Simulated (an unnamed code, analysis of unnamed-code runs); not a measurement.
# V_O (site 2) (+1) in a 256-atom cell of Li3VO4 (Pmn2_1), part 2 of 2

How does the lattice of Li3VO4 (Pmn2_1) respond to V_O (site 2) at charge +1, and which states lie at the filling edge? The model is a cell of 256 host atoms with 1 O taken out.

unnamed code; plane-wave PAW DFT, LDA; relaxation and single points of a defect supercell at fixed charge in a uniform background.

So far: Set-up; Geometry, LDA.

### 3. Single point

Level of this step: plane-wave PAW DFT, LDA; single point of a charged defect supercell on the structure relaxed with LDA (unnamed code).

This run also reports how far each state near the gap is spread, and the spin density at the nuclei.

qp1_M1.point/input.yaml reads:

```yaml
crystal:
  checkpoint: "../qp1_M1.relax_smeared.run"
  host: checkpoint
total_charge: 1
basis:
  ecutwfc: 420
  xc_grid: 2
hamiltonian:
  xc: lda
kpoints:
  mp_grid: { grid: [1, 1, 1] }
magnetization:
  spin_polarized: true
  initial_magnetization: 1
  spin_locking: { lock_magnetization: hard }
scf:
  occupations: { method: fermi_dirac, width: 0.01 }
  max_iter: 100
output:
  forces: true
  eigenvalues: true
  charged_corrections:
    epsilon: [3.32, 3.19, 3.41]
    static_epsilon: [6.21, 5.9, 7.18]
    defect_position: [0.311329, 0.493684, 0.756316]
  eigenstates: { localisation: true }
  populations: true
  efg: {}
  band_densities: [{ bands: [v1, v1] }, { bands: [c1, c1] }]
  write_density: true
  write_potential: true
  volumetric_format: npy
checkpoint:
  write: "../qp1_M1.point.run"
  compress: false
  write_wavefunctions: false
  write_every: 100000
```

On the command line:

```
$ dft run input.yaml --threads 12 --pin off --max-ram 56524MiB --backend cuda --events-out ev --progress --plain --runs-dir out
```

Log:

```text
crystal.checkpoint: the structure is that of <dir>, a `relax` run, at its step 7: its result, under lda at a charge of 1 e; 255 atoms read, 1 with a starting moment; this run starts in the magnetic or [...]
[...]
Crystal: 255 atoms, lattice volume = 2540.014 Å³
Basis set: ecut = 420 eV, 49591 PW (Γ), exchange–correlation on 192×216×240 points (8 copies of the dense FFT grid, shifted against one another)
[...]
SCF iter   2: F=—  HF=-181724.546970 eV  |F-HF|=—  |Δ(HF+E_count)|=    3.30e1  Δρ=2.50e-2 (↑2.50e-2 ↓2.47e-2)  dr2=6.32e1  dr2_m=1.40e-1  M=1.000 μB ∫|m|=1.149 μB  β_m=0.30  ethr=3.10e-3  ⟨swp⟩=3.0  H [...]
[...]
SCF iter   4: F=—  HF=-181712.814101 eV  |F-HF|=—  |Δ(HF+E_count)|=    3.29e0  Δρ=8.06e-3 (↑7.99e-3 ↓8.06e-3)  dr2=7.70e0  dr2_m=1.55e-2  M=1.000 μB ∫|m|=1.197 μB  β_m=0.53  ethr=1.63e-3  ⟨swp⟩=2.5  H [...]
SCF iter   5: F=—  HF=-181711.528111 eV  |F-HF|=—  |Δ(HF+E_count)|=    1.29e0  Δρ=2.50e-3 (↑2.50e-3 ↓2.25e-3)  dr2=7.40e-1  dr2_m=4.38e-3  M=1.000 μB ∫|m|=1.219 μB  β_m=0.56  ethr=5.26e-4  ⟨swp⟩=3.5   [...]
[...]
SCF 1 converged in 16 iterations: F = -181711.492792 eV  dr2 = 7.26e-8
[...]
SCF converged after 16 iterations
[...]
spilling = 0.006257 (of n_electrons = 1465.000000)
--- Band densities, each state counted as filled ---
[...]
```

The job ended after 19 s (1 × NVIDIA GB200 with 12 threads of Arm Neoverse V2, shared host; peak memory 2.7 GiB).

States next to the filling edge at the first k-point, on the run's own zero (eigenstates.tsv). The participation number counts the atoms that a state is spread over, of 255; bands count from 0.

```csv
spin,band,energy (eV),occupation,participation,largest share on,share
down,726,3.172,1.00,60.4,O23,0.04
down,727,3.221,1.00,58.3,O86,0.03
down,728,3.231,1.00,102.1,O23,0.02
down,729,3.237,1.00,107.3,O59,0.02
down,730,3.247,1.00,79.2,O153,0.02
down,731,3.284,1.00,98.8,O219,0.02
down,732,6.074,0.00,2.3,V110,0.66
down,733,6.935,0.00,2.0,V110,0.69
down,734,7.003,0.00,2.1,V110,0.68
down,735,7.269,0.00,4.3,V79,0.46
down,736,7.292,0.00,2.9,V79,0.57
up,727,3.221,1.00,58.2,O86,0.03
up,728,3.230,1.00,101.8,O23,0.02
up,729,3.236,1.00,107.0,O59,0.02
up,730,3.247,1.00,79.2,O153,0.02
up,731,3.284,1.00,98.7,O219,0.02
up,732,5.024,1.00,2.1,V110,0.68
up,733,6.553,0.00,2.0,V110,0.69
up,734,6.622,0.00,2.0,V110,0.68
up,735,7.263,0.00,5.1,V79,0.41
up,736,7.289,0.00,2.9,V79,0.58
up,737,7.294,0.00,10.7,V79,0.20
```

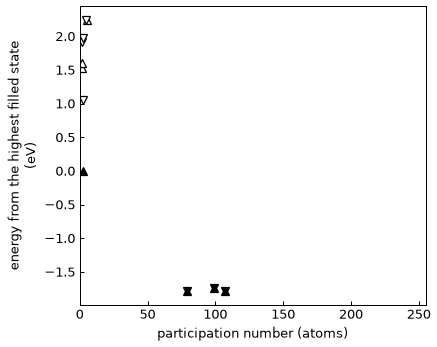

States next to the filling edge at the first k-point: energy against spread. Filled marks are occupied, open marks empty; triangles up and down are the spins.

Under LDA at the zone centre alone, the highest filled state is spin up, spread over 2 of 255 atoms, and the lowest empty one, 1.05 eV above it, is spin down, spread over 2 of 255 atoms.

The largest moments in the atoms' spheres: V110 0.43, O62 -0.03, O119 -0.02, O120 -0.02, O114 0.00, O52 0.00 μB.

Isotropic hyperfine couplings from the contact spin densities (Fermi contact term with core polarisation, no dipolar part), the largest:

```csv
atom,isotope,distance from the centre (Å),contact spin density (e/Å³),A (MHz)
V110,51V,1.86,6.19,1079.8
O127,17O,3.07,0.106,-9.6
V79,51V,4.59,0.0342,6.0
O53,17O,3.08,0.0425,-3.8
O50,17O,3.08,0.0424,-3.8
O114,17O,3.10,0.0396,-3.6
O52,17O,3.10,0.0395,-3.6
Li38,7Li,2.26,0.00788,2.0
Li36,7Li,2.26,0.00787,2.0
O117,17O,3.14,0.0180,-1.6
```

From the caveats of place-levels on the LDA run of this state at the zone centre alone, each cut to its opening words:

- charge +1 (1 μB): its only k-point is the zone centre, where a defect's energies can be off by tenths of an eV or more
- charge +1 (1 μB): its displacements don't fall off away from the defect: farther atoms stand 0.016 Å off the host's places
- charge +1 (1 μB): it set out from the moments of a save, which an earlier run chose
- charge +1 (1 μB): flagged: stability check not made

### 4. Summary of results

* charge: +1
* total moment: 1.00 μB, locked in the input
* energy gained in the first finished relaxation of this state as set up: 13.50 eV, from the randomly displaced start
* largest displacement from the ideal sites: 0.60 Å
* atoms nearest to the centre: V 1.86, Li 2.26, Li 2.26, Li 2.54, O 2.71, O 2.83, O 2.84 Å
* highest filled state at the first k-point: spin up, spread over 2 of 255 atoms
* lowest empty state at the first k-point: 1.05 eV above it, spin down, spread over 2 of 255 atoms
* largest contact hyperfine coupling: 1080 MHz (51V, V110)

**Reading.** At charge +1 the cell relaxes by 13.50 eV from its start (a figure that depends in part on that start) in its first finished relaxation; after the last one (LDA) atoms stand up to 0.60 Å from the ideal sites; at the first k-point the highest filled state is spread over 2 of 255 atoms and the lowest empty one lies 1.05 eV above it. place-levels (LDA) holds charge +1 at 1 μB. The energy fell by 13.496 eV from the randomly displaced start; against the sites as typed, Li105 ends farthest off, by 0.60 Å, once the mean shift is taken out. Against a neutral run at the same places, place-levels reads the difference in charge as narrow (1.50 Å where it is widest against the cell, wide from 2.14 Å); the carrier so read can be that of either run. Keep in mind: LDA makes the gap too small and tends to spread out bound carriers.

[Logs are printed without paths, hosts, clocks, repeated set-up lines and the standing remarks that a program may print on its own settings, such as how far it seeks lower states.]

[Hosts, paths, dates, database ids (printed as entryN), source tags and the programs' standing remarks are cut or masked in the printed files.]

[A defect's name tells the site on which it was built; relaxed atoms can leave that site.]

[For some hosts the program warned that the k-mesh of the response run may be too coarse for force constants and the static dielectric constant; such warnings are not shown here.]
